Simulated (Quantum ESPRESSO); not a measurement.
# CrCl₃: crystal structure

CrCl₃ (space group R3̄, No. 148), with a = 5.983 Å and c = 19.003 Å. Cell and atoms were relaxed with PBEsol+U in Quantum ESPRESSO.

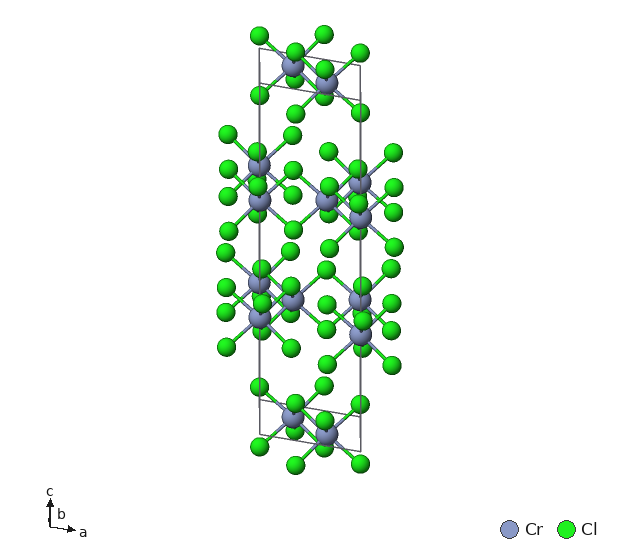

The frame is the conventional cell. Atoms beyond the cell are drawn where they complete the neighbours of those inside.

Around each Cr lie six Cl, at the corners of an octahedron, 2.35 Å away. The CrCl₆ octahedra share edges with one another. Each Cl is bound to two Cr. The bonds drawn link the atoms into layers; none run from one layer to the next.

With 6 formula units in a cell of 589.2 Å³ the density is 2.68 g/cm³.

Measured cost: 8.5 min on 8 MPI ranks of Arm Neoverse V2, shared host (Quantum ESPRESSO's pw.x, cell relaxation, PBEsol+U, spin-polarised, CrCl3, 8 atoms, k-mesh 3×3×3, cutoff 612.3 eV).

[This study's Quantum ESPRESSO runs used version 7.5.]
